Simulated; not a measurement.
**CH₃Cl₃SSi: single points with varied inputs**

Aim: run CH₃Cl₃SSi under a spread of inputs, and see what each costs and gives.

Method: the settings change from run to run; program: unnamed code, Gaussian basis.

## Step 1: The geometry

The geometry comes from an earlier relaxation with PBE0-D4 in a triple-zeta def2 set; it is a stationary point, not always the lowest conformer.

9 atoms, charge 0, spin multiplicity 1.

Atoms are counted from 1 here; the program's logs count them from 0.

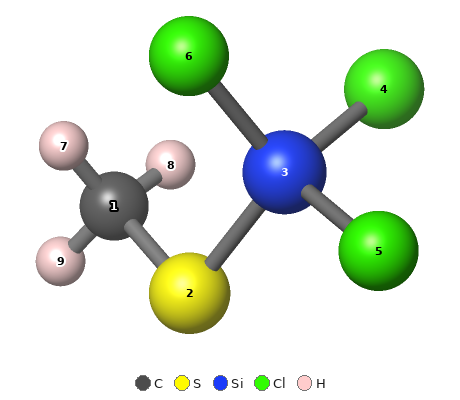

The structure; carbon dark grey, sulfur yellow, silicon blue, chlorine green, hydrogen pink; atoms are numbered from 1 in the order of the file.

## Step 2: B2PLYP/6-31G

Set apart from the defaults: charge -1, multiplicity 2, density fitting with def2-universal-jkfit.

in.yaml reads:

```yaml
crystal:
  periodic: [false, false, false]
  atoms:
    - {symbol: C, position_ang: [-0.036772, -1.321230, 0.863544]}
    - {symbol: S, position_ang: [1.208679, -0.591718, -0.241325]}
    - {symbol: Si, position_ang: [0.181920, 1.137881, -0.821124]}
    - {symbol: Cl, position_ang: [-1.579877, 0.709376, -1.753478]}
    - {symbol: Cl, position_ang: [1.394648, 2.149216, -2.092632]}
    - {symbol: Cl, position_ang: [-0.281972, 2.325811, 0.769640]}
    - {symbol: H, position_ang: [-0.246921, -0.659143, 1.702151]}
    - {symbol: H, position_ang: [-0.951637, -1.550021, 0.319104]}
    - {symbol: H, position_ang: [0.400433, -2.246374, 1.236919]}
basis:
  gaussian: {orbitals: 6-31G, fitting: {mean_field: def2-universal-jkfit}}
total_charge: -1
magnetization: {spin_polarized: true, initial_magnetization: 1}
hamiltonian: {xc: {name: B2PLYP}}
output: {forces: true}
```

The run is started by

```
> dft run in.yaml --threads 4 --pin off --events-out ev --progress --plain --max-ram 11315MiB
```

Log, shortened:

```text
Functional definition: B2PLYP
  name "B2PLYP"
  cite "Grimme, J. Chem. Phys. 124, 034108 (2006) doi:10.1063/1.2148954"
  cite "Becke, Phys. Rev. A 38, 3098 (1988) doi:10.1103/PhysRevA.38.3098"
  cite "Lee, Yang & Parr, Phys. Rev. B 37, 785 (1988) doi:10.1103/PhysRevB.37.785"
[...]
769 factors; integrals over basis functions are off by at most 4.1e-2 eV
[...]
mean field -57335.90498637 eV, -2107.0556445770 hartree, gradient 3.9e-6 eV, S^2 0.752747; 2 other end points of the search recorded, 0 dependent functions left out
26 core orbitals not correlated: weight in the atoms' cores, before any rotation towards them, 1.000 or more for the frozen orbitals, at most 0.000 for the correlated occupied ones
reference -57335.90516650 eV, -2107.0556511965 hartree; 20, 19 occupied and 34, 35 virtual orbitals, 769 factors
second order -10.77464368 eV of doubles, -0.00000000 eV of singles
[...]
Total energy: -57338.81432029 eV, -2107.1625606266 hartree
Atom 0 at    -0.036772    -1.321230     0.863544 Å, force    -0.717254    -0.636120     0.774966 eV/Å
Atom 1 at     1.208679    -0.591718    -0.241325 Å, force     4.184790    -3.671990     0.202057 eV/Å
Atom 2 at     0.181920     1.137881    -0.821124 Å, force     0.324446    -1.002169     0.475512 eV/Å
Atom 3 at    -1.579877     0.709376    -1.753478 Å, force    -5.742685    -1.462702    -3.379315 eV/Å
Atom 4 at     1.394648     2.149216    -2.092632 Å, force     3.642080     2.638060    -3.562919 eV/Å
Atom 5 at    -0.281972     2.325811     0.769640 Å, force    -1.277363     4.098875     5.301251 eV/Å
Atom 6 at    -0.246921    -0.659143     1.702151 Å, force    -0.160852     0.062808     0.082419 eV/Å
Atom 7 at    -0.951637    -1.550021     0.319104 Å, force    -0.184929     0.030563     0.034967 eV/Å
Atom 8 at     0.400433    -2.246374     1.236919 Å, force    -0.068234    -0.057326     0.071063 eV/Å
Dipole moment:    -0.066926    -0.395580     0.286943 e Å
```

It took 7 s on 4 threads of Arm Neoverse V2, shared host.

Largest force 6.822 eV/Å, ⟨S²⟩ 0.753.

## Step 3: r2SCAN0/6-31++G**

This run has atoms shaken by 0.03 Å, density fitting with cc-pVTZ-jkfit, D3(BJ) with three-body dispersion.

in.yaml reads:

```yaml
crystal:
  periodic: [false, false, false]
  atoms:
    - {symbol: C, position_ang: [-0.048116, -1.305862, 0.869323]}
    - {symbol: S, position_ang: [1.237669, -0.613890, -0.248738]}
    - {symbol: Si, position_ang: [0.231497, 1.139511, -0.775957]}
    - {symbol: Cl, position_ang: [-1.642120, 0.676309, -1.722641]}
    - {symbol: Cl, position_ang: [1.403055, 2.186899, -2.087821]}
    - {symbol: Cl, position_ang: [-0.257727, 2.354706, 0.720122]}
    - {symbol: H, position_ang: [-0.246764, -0.683693, 1.711401]}
    - {symbol: H, position_ang: [-0.963824, -1.562073, 0.320609]}
    - {symbol: H, position_ang: [0.356543, -2.269749, 1.270488]}
basis:
  gaussian: {orbitals: "6-31++G**", fitting: {mean_field: cc-pVTZ-jkfit}}
hamiltonian: {xc: {name: r2SCAN0}, dispersion: d3bjatm}
output: {forces: true}
```

The command is unchanged.

Log, shortened:

```text
Functional definition: r2SCAN0
  name "r2SCAN0"
  cite "Bursch, Neugebauer, Ehlert & Grimme, J. Chem. Phys. 156, 134105 (2022) doi:10.1063/5.0086040"
  cite "Furness, Kaplan, Ning, Perdew & Sun, J. Phys. Chem. Lett. 11, 8208 (2020) doi:10.1021/acs.jpclett.0c02405"
  cite "Furness, Kaplan, Ning, Perdew & Sun, J. Phys. Chem. Lett. 11, 9248 (2020) doi:10.1021/acs.jpclett.0c03077"
  parent r2scan
[...]
774 factors; integrals over basis functions are off by at most 2.5e-1 eV
[...]
mean field -57364.68287929 eV, -2108.1132126355 hartree, gradient 2.2e-5 eV, S^2 0.000000; 0 other end points of the search recorded, 0 dependent functions left out
[...]
reference -57364.68291055 eV, -2108.1132137841 hartree; 45, 45 occupied and 107, 107 virtual orbitals, 774 factors
Total energy: -57364.81419454 eV, -2108.1180383818 hartree
Atom 0 at    -0.048116    -1.305862     0.869323 Å, force     0.356207    -1.784052    -0.400193 eV/Å
Atom 1 at     1.237669    -0.613890    -0.248738 Å, force    -0.309534    -0.047987     0.351770 eV/Å
Atom 2 at     0.231497     1.139511    -0.775957 Å, force    -0.944366    -0.523340    -1.744451 eV/Å
Atom 3 at    -1.642120     0.676309    -1.722641 Å, force     1.299975     0.264550     0.575453 eV/Å
Atom 4 at     1.403055     2.186899    -2.087821 Å, force    -0.166662    -0.268174     0.155720 eV/Å
Atom 5 at    -0.257727     2.354706     0.720122 Å, force    -0.177220     0.520913     0.908931 eV/Å
Atom 6 at    -0.246764    -0.683693     1.711401 Å, force    -0.161742     0.653227     0.471000 eV/Å
Atom 7 at    -0.963824    -1.562073     0.320609 Å, force     0.284930     0.301282     0.133404 eV/Å
Atom 8 at     0.356543    -2.269749     1.270488 Å, force    -0.181587     0.883580    -0.451634 eV/Å
Dipole moment:    -0.011943    -0.351057     0.439771 e Å
```

Wall time 4.8 s (4 threads of Arm Neoverse V2, shared host).

Largest force 2.052 eV/Å, dipole 2.70 D.

## Step 4: CAM-B3LYP/6-31G*

This run has charge +1, multiplicity 2, restricted open-shell orbitals, a point charge of 1.00 e beside it, D3(BJ) with three-body dispersion.

in.yaml reads:

```yaml
crystal:
  periodic: [false, false, false]
  atoms:
    - {symbol: C, position_ang: [-0.036772, -1.321230, 0.863544]}
    - {symbol: S, position_ang: [1.208679, -0.591718, -0.241325]}
    - {symbol: Si, position_ang: [0.181920, 1.137881, -0.821124]}
    - {symbol: Cl, position_ang: [-1.579877, 0.709376, -1.753478]}
    - {symbol: Cl, position_ang: [1.394648, 2.149216, -2.092632]}
    - {symbol: Cl, position_ang: [-0.281972, 2.325811, 0.769640]}
    - {symbol: H, position_ang: [-0.246921, -0.659143, 1.702151]}
    - {symbol: H, position_ang: [-0.951637, -1.550021, 0.319104]}
    - {symbol: H, position_ang: [0.400433, -2.246374, 1.236919]}
basis:
  gaussian: {orbitals: "6-31G*", point_charges: [{charge: 1.00, position_ang: [4.455, -0.367, 0.027]}]}
total_charge: 1
magnetization: {spin_polarized: false, initial_magnetization: 1}
hamiltonian: {xc: {name: CAM-B3LYP}, dispersion: d3bjatm}
```

Same command.

Log, shortened:

```text
Functional definition: CAM-B3LYP
  name "CAM-B3LYP"
  cite "Yanai, Tew & Handy, Chem. Phys. Lett. 393, 51 (2004) doi:10.1016/j.cplett.2004.06.011"
  cite "Iikura, Tsuneda, Yanai & Hirao, J. Chem. Phys. 115, 3540 (2001) doi:10.1063/1.1383587"
  cite "Becke, Phys. Rev. A 38, 3098 (1988) doi:10.1103/PhysRevA.38.3098"
  cite "Lee, Yang & Parr, Phys. Rev. B 37, 785 (1988) doi:10.1103/PhysRevB.37.785"
  cite "Vosko, Wilk & Nusair, Can. J. Phys. 58, 1200 (1980) doi:10.1139/p80-159"
[...]
  # Exact exchange under (alpha + beta erf(omega r))/r, Becke's under what is left of 1/r.
[...]
1065 factors; integrals over basis functions are off by at most 6.7e-4 eV
335 factors; integrals over basis functions are off by at most 5.8e-6 eV
[...]
mean field -57357.08831427 eV, -2107.8341175186 hartree, gradient 3.7e-5 eV, S^2 0.750000; 6 other end points of the search recorded, 0 dependent functions left out
reference -57357.08844135 eV, -2107.8341221888 hartree; 45, 44 occupied and 71, 72 virtual orbitals, 1065 factors
Total energy: -57357.44273156 eV, -2107.8471421139 hartree
```

Run time: 7 s. Hardware: 4 threads of Arm Neoverse V2, shared host; peak memory 0.66 GiB.

## Step 5: PBE0/aug-cc-pVTZ

Options: density fitting with cc-pVTZ-jkfit, relativity set to scalar.

in.yaml: that of step 4 with these lines changed.

```diff
@@ -13,5 +13,4 @@
 basis:
-  gaussian: {orbitals: "6-31G*", point_charges: [{charge: 1.00, position_ang: [4.455, -0.367, 0.027]}]}
-total_charge: 1
-magnetization: {spin_polarized: false, initial_magnetization: 1}
-hamiltonian: {xc: {name: CAM-B3LYP}, dispersion: d3bjatm}
+  gaussian: {orbitals: aug-cc-pVTZ, fitting: {mean_field: cc-pVTZ-jkfit}}
+hamiltonian: {xc: {name: PBE0}, pseudopotentials: {relativity: scalar}}
+output: {forces: true}
```

The command is unchanged.

Log, shortened:

```text
Functional definition: PBE0
  name "PBE0"
  cite "Adamo & Barone, J. Chem. Phys. 110, 6158 (1999) doi:10.1063/1.478522"
  cite "Perdew, Burke & Ernzerhof, Phys. Rev. Lett. 77, 3865 (1996) doi:10.1103/PhysRevLett.77.3865"
  parent pbe
[...]
774 factors; integrals over basis functions are off by at most 6.7e-1 eV
[...]
mean field -57497.08546620 eV, -2112.9789179586 hartree, gradient 4.5e-5 eV, S^2 0.000000; 0 other end points of the search recorded, 0 dependent functions left out
[...]
reference -57497.08552158 eV, -2112.9789199937 hartree; 45, 45 occupied and 320, 320 virtual orbitals, 774 factors
Total energy: -57497.08552158 eV, -2112.9789199937 hartree
Relativity: scalar
Atom 0 at    -0.036772    -1.321230     0.863544 Å, force    -0.077806    -0.065188     0.081750 eV/Å
Atom 1 at     1.208679    -0.591718    -0.241325 Å, force     0.120647    -0.082731    -0.008628 eV/Å
Atom 2 at     0.181920     1.137881    -0.821124 Å, force     0.023403    -0.047429     0.018230 eV/Å
Atom 3 at    -1.579877     0.709376    -1.753478 Å, force    -0.157271    -0.028662    -0.092905 eV/Å
Atom 4 at     1.394648     2.149216    -2.092632 Å, force     0.102591     0.094966    -0.113527 eV/Å
Atom 5 at    -0.281972     2.325811     0.769640 Å, force    -0.039407     0.118030     0.136469 eV/Å
Atom 6 at    -0.246921    -0.659143     1.702151 Å, force     0.010705    -0.022464    -0.025361 eV/Å
Atom 7 at    -0.951637    -1.550021     0.319104 Å, force     0.031229     0.004186     0.016060 eV/Å
Atom 8 at     0.400433    -2.246374     1.236919 Å, force    -0.014092     0.029292    -0.012088 eV/Å
Dipole moment:    -0.105416    -0.326397     0.262730 e Å
```

It took 9 s on 4 threads of Arm Neoverse V2, shared host; peak memory 0.98 GiB.

Largest force 0.185 eV/Å, dipole 2.08 D.

## Step 6: revPBE/def2-TZVPD

Set apart from the defaults: density fitting with cc-pVTZ-jkfit, a grid of angular degree 47, D3(BJ) with three-body dispersion.

in.yaml: that of step 5 with these lines changed.

```diff
@@ -13,4 +13,3 @@
 basis:
-  gaussian: {orbitals: aug-cc-pVTZ, fitting: {mean_field: cc-pVTZ-jkfit}}
-hamiltonian: {xc: {name: PBE0}, pseudopotentials: {relativity: scalar}}
-output: {forces: true}
+  gaussian: {orbitals: def2-TZVPD, fitting: {mean_field: cc-pVTZ-jkfit}, final_grid: {core_spheres: 20, valence_spheres: 16, degree: 47}}
+hamiltonian: {xc: {name: revPBE}, dispersion: d3bjatm}
```

The command is unchanged.

Log:

```text
Functional definition: revPBE
  name "revPBE"
  cite "Zhang & Yang, Phys. Rev. Lett. 80, 890 (1998) doi:10.1103/PhysRevLett.80.890"
  cite "Perdew, Burke & Ernzerhof, Phys. Rev. Lett. 77, 3865 (1996) doi:10.1103/PhysRevLett.77.3865"
  parameter kappa = 1.245
  parameter beta = 0.06672455060314922
  exchange = pbe_x(kappa = kappa, mu = beta*pi^2/3)
  correlation = pbe_c(beta = beta)
774 factors; integrals over basis functions are off by at most 3.8e-1 eV
mean field evaluation 1: about -57356.4956 eV, gradient 5.4e1 eV
mean field evaluation 2: about -57345.6542 eV, gradient 7.9e1 eV
mean field evaluation 4: about -57363.3701 eV, gradient 4.4e0 eV
mean field evaluation 8: about -57363.4145 eV, gradient 1.9e-1 eV
mean field evaluation 16: about -57363.4146 eV, gradient 1.8e-5 eV
mean field -57363.41458140 eV, -2108.0666035477 hartree, gradient 1.8e-5 eV, S^2 0.000000; 0 other end points of the search recorded, 0 dependent functions left out
reference -57363.41467301 eV, -2108.0666069143 hartree; 45, 45 occupied and 246, 246 virtual orbitals, 774 factors
Total energy: -57364.28551832 eV, -2108.0986098889 hartree
```

Run time: 6 s. Hardware: 4 threads of Arm Neoverse V2, shared host.

[end of part 1 of 2]
